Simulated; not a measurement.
# AlSiH2 (doublet): PBE, r2SCAN, PBE0, B3LYP, wB97M-V, B2PLYP, RPA-PBE over vertical spin and charge gaps, cc-pVDZ

How well do these functionals follow the top wave-function level for AlSiH2 (doublet) over vertical spin and charge gaps?

The runs use an electronic-structure code, Gaussian basis; cc-pVDZ, all electrons in the functionals, frozen cores in the correlation of double hybrids and RPA.

To be run: PBE, r2SCAN, PBE0, B3LYP, wB97M-V, B2PLYP, RPA-PBE, at charge 0, doublet; charge 0, quartet; charge 1, singlet; charge 1, triplet.

13 further runs of the same task are left out: 8 for a known fault of the program, 5 set aside as unsound or not needed. Runs told in other sessions of the task aren't counted.

### 1 The system

The geometry is a PBE0/def2-TZVP stationary point (not a proven minimum).

4 atoms, charge 0, spin multiplicity 2.

Atoms are counted from 1 here; the program's logs count them from 0.

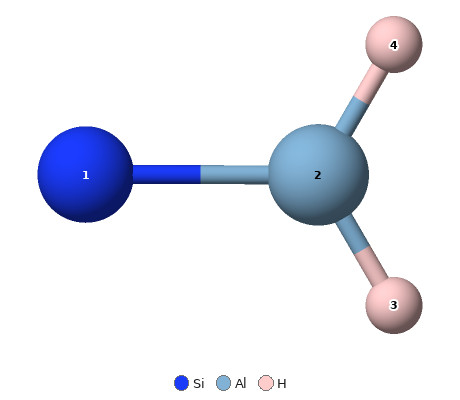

The geometry (silicon blue, aluminium light blue, hydrogen pink); atoms are numbered from 1 in the order of the file.

No dispersion term is added; wB97M-V holds VV10 nonlocal correlation. B3LYP takes the VWN-RPA correlation.

The geometry shown and the zero of energy belong to the point charge 0, doublet. The yardstick, RCCSDTQ, and other wave-function levels (R restricted, U unrestricted, valence and pair active spaces) come from earlier runs.

### 2 PBE, charge 0, doublet

The input, in.yaml:

```yaml
crystal:
  periodic: [false, false, false]
  atoms:
    - {symbol: Si, position_ang: [0.000000, 0.000000, 1.274311]}
    - {symbol: Al, position_ang: [0.000000, 0.000000, -1.178752]}
    - {symbol: H, position_ang: [0.000000, -1.380606, -1.976865]}
    - {symbol: H, position_ang: [0.000000, 1.380606, -1.976865]}
basis:
  gaussian: {orbitals: cc-pVDZ}
magnetization: {spin_polarized: true, initial_magnetization: 1}
hamiltonian: {xc: {name: PBE}}
output: {orbitals: {seedname: orbitals}}
```

Run with:

```sh
> dft run in.yaml --threads 1 --pin off --events-out ev --progress --plain --max-ram 4096MiB --backend cpu
```

Log, shortened:

```text
Functional definition: PBE
  name "PBE"
  cite "Perdew, Burke & Ernzerhof, Phys. Rev. Lett. 77, 3865 (1996) doi:10.1103/PhysRevLett.77.3865"
  parent pbe
[...]
451 factors; integrals over basis functions are off by at most 9.9e-4 eV
[...]
mean field -14495.96352701 eV, -532.7168339005 hartree, gradient 4.7e-6 eV, S^2 0.839859; 21 other end points of the search recorded, 0 dependent functions left out
reference -14495.96356329 eV, -532.7168352340 hartree; 15, 14 occupied and 31, 32 virtual orbitals, 451 factors
Total energy: -14495.96356329 eV, -532.7168352340 hartree
```

Wall time 8.5 s (1 thread of AMD EPYC 7R13, shared host).

From the report: ⟨S²⟩ of the determinant 0.840 (pure doublet: 0.75).

### 3 PBE, charge 0, quartet

in.yaml: that of step 2 with these lines changed.

```diff
@@ -9,3 +9,3 @@
   gaussian: {orbitals: cc-pVDZ}
-magnetization: {spin_polarized: true, initial_magnetization: 1}
+magnetization: {spin_polarized: true, initial_magnetization: 3}
 hamiltonian: {xc: {name: PBE}}
```

Same command.

Log, shortened:

```text
Functional definition: PBE
  name "PBE"
  cite "Perdew, Burke & Ernzerhof, Phys. Rev. Lett. 77, 3865 (1996) doi:10.1103/PhysRevLett.77.3865"
  parent pbe
[...]
451 factors; integrals over basis functions are off by at most 9.9e-4 eV
[...]
mean field -14495.60860899 eV, -532.7037909039 hartree, gradient 5.3e-5 eV, S^2 3.750656; 0 other end points of the search recorded, 0 dependent functions left out
reference -14495.60864708 eV, -532.7037923037 hartree; 16, 13 occupied and 30, 33 virtual orbitals, 451 factors
Total energy: -14495.60864708 eV, -532.7037923037 hartree
```

It took 0.84 s on 1 thread of AMD EPYC 7R13, shared host.

From the report: ⟨S²⟩ of the determinant 3.751 (pure quartet: 3.75).

From charge 0, doublet: +0.355 eV.

### 4 PBE, charge 1, singlet

in.yaml: that of step 3 with these lines changed.

```diff
@@ -9,3 +9,4 @@
   gaussian: {orbitals: cc-pVDZ}
-magnetization: {spin_polarized: true, initial_magnetization: 3}
+total_charge: 1
+magnetization: {spin_polarized: true, initial_magnetization: 0}
 hamiltonian: {xc: {name: PBE}}
```

Launched as before.

Log, shortened:

```text
Functional definition: PBE
  name "PBE"
  cite "Perdew, Burke & Ernzerhof, Phys. Rev. Lett. 77, 3865 (1996) doi:10.1103/PhysRevLett.77.3865"
  parent pbe
[...]
451 factors; integrals over basis functions are off by at most 9.9e-4 eV
[...]
mean field -14487.99428359 eV, -532.4239696065 hartree, gradient 1.6e-5 eV, S^2 0.562429; 18 other end points of the search recorded, 0 dependent functions left out
reference -14487.99432201 eV, -532.4239710188 hartree; 14, 14 occupied and 32, 32 virtual orbitals, 451 factors
Total energy: -14487.99432201 eV, -532.4239710188 hartree
```

Run time: 6.5 s. Hardware: 1 thread of AMD EPYC 7R13, shared host.

From the report: ⟨S²⟩ of the determinant 0.562 (pure singlet: 0.00). The determinant of PBE (⟨S²⟩ 0.56) is far from a pure spin state, so its energy mixes those of several spin states; that is harmless only where they are near-degenerate.

From charge 0, doublet: +7.969 eV.

### 5 PBE, charge 1, triplet

in.yaml: that of step 4 with these lines changed.

```diff
@@ -10,3 +10,3 @@
 total_charge: 1
-magnetization: {spin_polarized: true, initial_magnetization: 0}
+magnetization: {spin_polarized: true, initial_magnetization: 2}
 hamiltonian: {xc: {name: PBE}}
```

Same command.

Log, shortened:

```text
Functional definition: PBE
  name "PBE"
  cite "Perdew, Burke & Ernzerhof, Phys. Rev. Lett. 77, 3865 (1996) doi:10.1103/PhysRevLett.77.3865"
  parent pbe
[...]
451 factors; integrals over basis functions are off by at most 9.9e-4 eV
[...]
mean field -14487.81900230 eV, -532.4175281381 hartree, gradient 1.4e-5 eV, S^2 2.004244; 10 other end points of the search recorded, 0 dependent functions left out
reference -14487.81904236 eV, -532.4175296103 hartree; 15, 13 occupied and 31, 33 virtual orbitals, 451 factors
Total energy: -14487.81904236 eV, -532.4175296103 hartree
```

Run time: 3.9 s. Hardware: 1 thread of AMD EPYC 7R13, shared host.

From the report: ⟨S²⟩ of the determinant 2.004 (pure triplet: 2.00).

From charge 0, doublet: +8.145 eV.

### 6 r2SCAN, charge 0, doublet

in.yaml: that of step 5 with these lines changed.

```diff
@@ -9,5 +9,3 @@
   gaussian: {orbitals: cc-pVDZ}
-total_charge: 1
-magnetization: {spin_polarized: true, initial_magnetization: 2}
-hamiltonian: {xc: {name: PBE}}
-output: {orbitals: {seedname: orbitals}}
+magnetization: {spin_polarized: true, initial_magnetization: 1}
+hamiltonian: {xc: {name: r2SCAN}}
```

Same command.

Log, shortened:

```text
Functional definition: r2SCAN
  name "r2SCAN"
  cite "Furness, Kaplan, Ning, Perdew & Sun, J. Phys. Chem. Lett. 11, 8208 (2020) doi:10.1021/acs.jpclett.0c02405"
  cite "Furness, Kaplan, Ning, Perdew & Sun, J. Phys. Chem. Lett. 11, 9248 (2020) doi:10.1021/acs.jpclett.0c03077"
  parent r2scan
[...]
451 factors; integrals over basis functions are off by at most 9.9e-4 eV
[...]
mean field -14502.28766250 eV, -532.9492415931 hartree, gradient 1.6e-5 eV, S^2 1.156967; 18 other end points of the search recorded, 0 dependent functions left out
reference -14502.28767641 eV, -532.9492421046 hartree; 15, 14 occupied and 31, 32 virtual orbitals, 451 factors
Total energy: -14502.28767641 eV, -532.9492421046 hartree
```

Wall time 17 s (1 thread of AMD EPYC 7R13, shared host).

From the report: ⟨S²⟩ of the determinant 1.157 (pure doublet: 0.75).

### 7 r2SCAN, charge 0, quartet

in.yaml: that of step 6 with these lines changed.

```diff
@@ -9,3 +9,4 @@
   gaussian: {orbitals: cc-pVDZ}
-magnetization: {spin_polarized: true, initial_magnetization: 1}
+magnetization: {spin_polarized: true, initial_magnetization: 3}
 hamiltonian: {xc: {name: r2SCAN}}
+output: {forces: true}
```

The command is unchanged.

Log:

```text
Functional definition: r2SCAN
  name "r2SCAN"
  cite "Furness, Kaplan, Ning, Perdew & Sun, J. Phys. Chem. Lett. 11, 8208 (2020) doi:10.1021/acs.jpclett.0c02405"
  cite "Furness, Kaplan, Ning, Perdew & Sun, J. Phys. Chem. Lett. 11, 9248 (2020) doi:10.1021/acs.jpclett.0c03077"
  parent r2scan
  parameter k0 = 0.174
  parameter k1 = 0.065
  parameter a1 = 4.9479
  exchange = r2scan_x(k0 = k0, k1 = k1, a1 = a1)
  correlation = r2scan_c
451 factors; integrals over basis functions are off by at most 9.9e-4 eV
mean field evaluation 1: about -14501.4731 eV, gradient 7.3e0 eV
mean field evaluation 2: about -14501.6335 eV, gradient 5.5e0 eV
mean field evaluation 4: about -14502.0517 eV, gradient 3.7e-1 eV
mean field evaluation 8: about -14502.0534 eV, gradient 1.5e-2 eV
mean field evaluation 16: about -14502.0534 eV, gradient 2.0e-5 eV
mean field -14502.05343352 eV, -532.9406338371 hartree, gradient 2.0e-5 eV, S^2 3.751368; 0 other end points of the search recorded, 0 dependent functions left out
the calculation of the forces begins
reference -14502.05344757 eV, -532.9406343534 hartree; 16, 13 occupied and 30, 33 virtual orbitals, 451 factors
Total energy: -14502.05344757 eV, -532.9406343534 hartree
Atom 0 at     0.000000     0.000000     1.274311 Å, force    -0.000000     0.000000    -0.279632 eV/Å
Atom 1 at     0.000000     0.000000    -1.178752 Å, force    -0.000000    -0.000000    -0.007811 eV/Å
Atom 2 at     0.000000    -1.380606    -1.976865 Å, force     0.000000    -0.053868     0.143722 eV/Å
Atom 3 at     0.000000     1.380606    -1.976865 Å, force     0.000000     0.053868     0.143722 eV/Å
Dipole moment:    -0.000000    -0.000000    -0.036024 e Å
```

Run time: 2.2 s. Hardware: 1 thread of AMD EPYC 7R13, shared host.

From the report: ⟨S²⟩ of the determinant 3.751 (pure quartet: 3.75).

From charge 0, doublet: +0.234 eV.

### 8 r2SCAN, charge 1, singlet

in.yaml: that of step 7 with these lines changed.

```diff
@@ -9,4 +9,4 @@
   gaussian: {orbitals: cc-pVDZ}
-magnetization: {spin_polarized: true, initial_magnetization: 3}
+total_charge: 1
+magnetization: {spin_polarized: true, initial_magnetization: 0}
 hamiltonian: {xc: {name: r2SCAN}}
-output: {forces: true}
```

Launched as before.

Log, shortened:

```text
Functional definition: r2SCAN
  name "r2SCAN"
  cite "Furness, Kaplan, Ning, Perdew & Sun, J. Phys. Chem. Lett. 11, 8208 (2020) doi:10.1021/acs.jpclett.0c02405"
  cite "Furness, Kaplan, Ning, Perdew & Sun, J. Phys. Chem. Lett. 11, 9248 (2020) doi:10.1021/acs.jpclett.0c03077"
  parent r2scan
[...]
451 factors; integrals over basis functions are off by at most 9.9e-4 eV
[...]
mean field -14494.19807845 eV, -532.6519548626 hartree, gradient 1.2e-5 eV, S^2 0.704678; 18 other end points of the search recorded, 0 dependent functions left out
reference -14494.19809278 eV, -532.6519553893 hartree; 14, 14 occupied and 32, 32 virtual orbitals, 451 factors
Total energy: -14494.19809278 eV, -532.6519553893 hartree
```

Wall time 16 s (1 thread of AMD EPYC 7R13, shared host).

From the report: ⟨S²⟩ of the determinant 0.705 (pure singlet: 0.00). The determinant of r2SCAN (⟨S²⟩ 0.70) is far from a pure spin state, so its energy mixes those of several spin states; that is harmless only where they are near-degenerate.

From charge 0, doublet: +8.090 eV.

### 9 r2SCAN, charge 1, triplet

in.yaml: that of step 8 with these lines changed.

```diff
@@ -10,3 +10,4 @@
 total_charge: 1
-magnetization: {spin_polarized: true, initial_magnetization: 0}
+magnetization: {spin_polarized: true, initial_magnetization: 2}
 hamiltonian: {xc: {name: r2SCAN}}
+output: {forces: true}
```

The command is unchanged.

Log:

```text
Functional definition: r2SCAN
  name "r2SCAN"
  cite "Furness, Kaplan, Ning, Perdew & Sun, J. Phys. Chem. Lett. 11, 8208 (2020) doi:10.1021/acs.jpclett.0c02405"
  cite "Furness, Kaplan, Ning, Perdew & Sun, J. Phys. Chem. Lett. 11, 9248 (2020) doi:10.1021/acs.jpclett.0c03077"
  parent r2scan
  parameter k0 = 0.174
  parameter k1 = 0.065
  parameter a1 = 4.9479
  exchange = r2scan_x(k0 = k0, k1 = k1, a1 = a1)
  correlation = r2scan_c
451 factors; integrals over basis functions are off by at most 9.9e-4 eV
mean field evaluation 1: about -14492.4512 eV, gradient 1.1e1 eV
mean field evaluation 2: about -14466.8262 eV, gradient 4.3e1 eV
mean field evaluation 4: about -14494.0734 eV, gradient 1.2e0 eV
mean field evaluation 8: about -14494.0884 eV, gradient 1.5e-2 eV
mean field evaluation 16: about -14494.0884 eV, gradient 5.0e-5 eV
mean field evaluation 32: about -14493.7113 eV, gradient 4.4e-1 eV
mean field -14494.08841373 eV, -532.6479247586 hartree, gradient 5.8e-6 eV, S^2 2.006791; 4 other end points of the search recorded, 0 dependent functions left out
the calculation of the forces begins
reference -14494.08842823 eV, -532.6479252916 hartree; 15, 13 occupied and 31, 33 virtual orbitals, 451 factors
Total energy: -14494.08842823 eV, -532.6479252916 hartree
Atom 0 at     0.000000     0.000000     1.274311 Å, force    -0.000000    -0.000000     0.551933 eV/Å
Atom 1 at     0.000000     0.000000    -1.178752 Å, force    -0.000000     0.000000    -1.668708 eV/Å
Atom 2 at     0.000000    -1.380606    -1.976865 Å, force    -0.000000    -0.168532     0.558388 eV/Å
Atom 3 at     0.000000     1.380606    -1.976865 Å, force     0.000000     0.168532     0.558388 eV/Å
Dipole moment:    -0.000000    -0.000000     0.358369 e Å
```

Run time: 4.9 s. Hardware: 1 thread of AMD EPYC 7R13, shared host.

From the report: ⟨S²⟩ of the determinant 2.007 (pure triplet: 2.00).

From charge 0, doublet: +8.199 eV.

### 10 PBE0, charge 0, doublet

in.yaml: that of step 9 with these lines changed.

```diff
@@ -9,5 +9,4 @@
   gaussian: {orbitals: cc-pVDZ}
-total_charge: 1
-magnetization: {spin_polarized: true, initial_magnetization: 2}
-hamiltonian: {xc: {name: r2SCAN}}
-output: {forces: true}
+magnetization: {spin_polarized: true, initial_magnetization: 1}
+hamiltonian: {xc: {name: PBE0}}
+output: {orbitals: {seedname: orbitals}}
```

Same command.

Log, shortened:

```text
Functional definition: PBE0
  name "PBE0"
  cite "Adamo & Barone, J. Chem. Phys. 110, 6158 (1999) doi:10.1063/1.478522"
  cite "Perdew, Burke & Ernzerhof, Phys. Rev. Lett. 77, 3865 (1996) doi:10.1103/PhysRevLett.77.3865"
  parent pbe
[...]
451 factors; integrals over basis functions are off by at most 9.9e-4 eV
[...]
mean field -14497.42352217 eV, -532.7704877331 hartree, gradient 8.7e-6 eV, S^2 0.925011; 7 other end points of the search recorded, 0 dependent functions left out
reference -14497.42354961 eV, -532.7704887417 hartree; 15, 14 occupied and 31, 32 virtual orbitals, 451 factors
Total energy: -14497.42354961 eV, -532.7704887417 hartree
```

Wall time 3.8 s (1 thread of AMD EPYC 7R13, shared host).

From the report: ⟨S²⟩ of the determinant 0.925 (pure doublet: 0.75).

Orbitals, density, ELF and potential are computed afterwards from the orbital file.

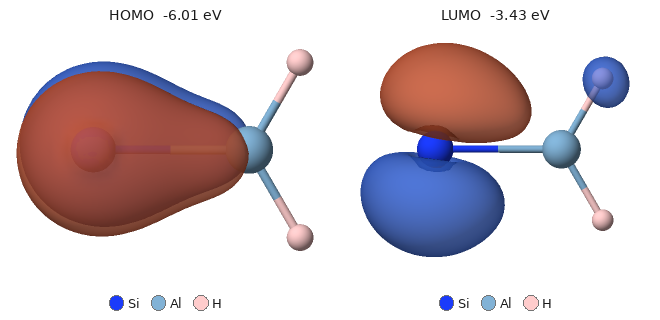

Frontier orbitals at PBE0/cc-pVDZ (alpha spin); each surface holds 70 % of the orbital's density, blue and red mark the sign.

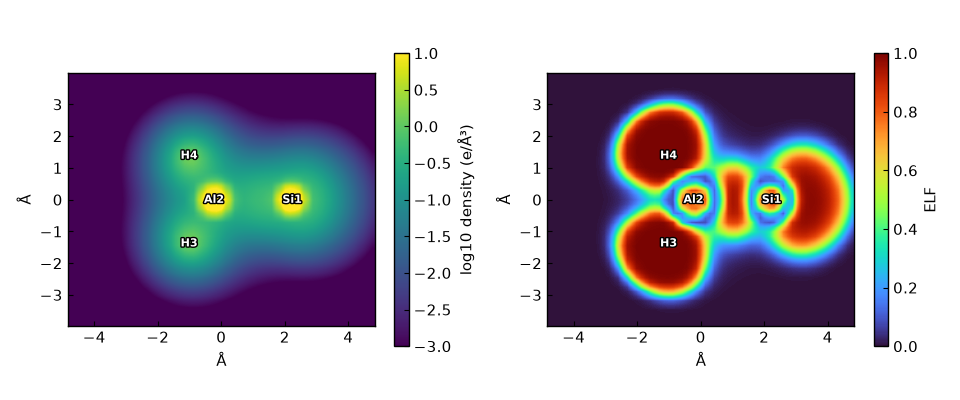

Density (left) and ELF (right) in a plane through or near 4 of the atoms.

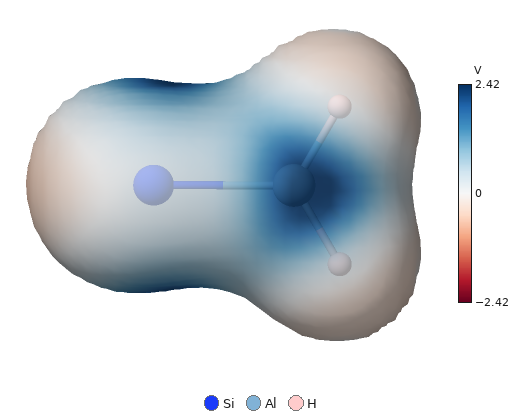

Electrostatic potential on the surface of density 0.002 e/bohr³; red is low, blue high. It runs from -0.51 V near Si1 to 2.42 V near Al2.

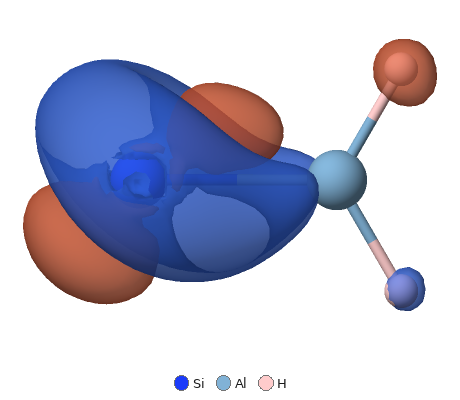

Spin density at ±0.02 e/Å³ (alpha excess blue, beta excess red).

### 11 PBE0, charge 0, quartet

in.yaml: that of step 10 with these lines changed.

```diff
@@ -9,4 +9,4 @@
   gaussian: {orbitals: cc-pVDZ}
-magnetization: {spin_polarized: true, initial_magnetization: 1}
+magnetization: {spin_polarized: true, initial_magnetization: 3}
 hamiltonian: {xc: {name: PBE0}}
-output: {orbitals: {seedname: orbitals}}
+output: {forces: true, orbitals: {seedname: orbitals}}
```

Launched as before.

Log:

```text
Functional definition: PBE0
  name "PBE0"
  cite "Adamo & Barone, J. Chem. Phys. 110, 6158 (1999) doi:10.1063/1.478522"
  cite "Perdew, Burke & Ernzerhof, Phys. Rev. Lett. 77, 3865 (1996) doi:10.1103/PhysRevLett.77.3865"
  parent pbe
  parameter a = 0.25
  parameter kappa = 0.804
  parameter beta = 0.06672455060314922
  exchange = (1 - a)*pbe_x(kappa = kappa, mu = beta*pi^2/3) + a*exact_x
  correlation = pbe_c(beta = beta)
451 factors; integrals over basis functions are off by at most 9.9e-4 eV
mean field evaluation 1: about -14496.6498 eV, gradient 6.0e0 eV
mean field evaluation 2: about -14496.9235 eV, gradient 3.0e0 eV
mean field evaluation 4: about -14497.0467 eV, gradient 2.4e-1 eV
mean field evaluation 8: about -14497.0890 eV, gradient 3.0e-2 eV
mean field evaluation 16: about -14497.0890 eV, gradient 3.6e-5 eV
mean field -14497.08899326 eV, -532.7581940224 hartree, gradient 3.6e-5 eV, S^2 3.750946; 0 other end points of the search recorded, 0 dependent functions left out
the calculation of the forces begins
reference -14497.08902205 eV, -532.7581950805 hartree; 16, 13 occupied and 30, 33 virtual orbitals, 451 factors
Total energy: -14497.08902205 eV, -532.7581950805 hartree
Atom 0 at     0.000000     0.000000     1.274311 Å, force     0.000000    -0.000000    -0.266948 eV/Å
Atom 1 at     0.000000     0.000000    -1.178752 Å, force    -0.000000     0.000000    -0.022715 eV/Å
Atom 2 at     0.000000    -1.380606    -1.976865 Å, force     0.000000    -0.077098     0.144831 eV/Å
Atom 3 at     0.000000     1.380606    -1.976865 Å, force     0.000000     0.077098     0.144831 eV/Å
Dipole moment:    -0.000000    -0.000000    -0.049782 e Å
```

Wall time 1.4 s (1 thread of AMD EPYC 7R13, shared host).

From the report: ⟨S²⟩ of the determinant 3.751 (pure quartet: 3.75).

From charge 0, doublet: +0.335 eV.

### 12 PBE0, charge 1, singlet

in.yaml: that of step 11 with these lines changed.

```diff
@@ -9,4 +9,5 @@
   gaussian: {orbitals: cc-pVDZ}
-magnetization: {spin_polarized: true, initial_magnetization: 3}
+total_charge: 1
+magnetization: {spin_polarized: true, initial_magnetization: 0}
 hamiltonian: {xc: {name: PBE0}}
-output: {forces: true, orbitals: {seedname: orbitals}}
+output: {orbitals: {seedname: orbitals}}
```

Same command.

Log, shortened:

```text
Functional definition: PBE0
  name "PBE0"
  cite "Adamo & Barone, J. Chem. Phys. 110, 6158 (1999) doi:10.1063/1.478522"
  cite "Perdew, Burke & Ernzerhof, Phys. Rev. Lett. 77, 3865 (1996) doi:10.1103/PhysRevLett.77.3865"
  parent pbe
[...]
451 factors; integrals over basis functions are off by at most 9.9e-4 eV
[...]
mean field -14489.39212440 eV, -532.4753393090 hartree, gradient 8.2e-6 eV, S^2 0.583523; 8 other end points of the search recorded, 0 dependent functions left out
reference -14489.39215328 eV, -532.4753403703 hartree; 14, 14 occupied and 32, 32 virtual orbitals, 451 factors
Total energy: -14489.39215328 eV, -532.4753403703 hartree
```

Run time: 4.8 s. Hardware: 1 thread of AMD EPYC 7R13, shared host.

From the report: ⟨S²⟩ of the determinant 0.584 (pure singlet: 0.00). The determinant of PBE0 (⟨S²⟩ 0.58) is far from a pure spin state, so its energy mixes those of several spin states; that is harmless only where they are near-degenerate.

From charge 0, doublet: +8.031 eV.

[end of part 1 of 3]
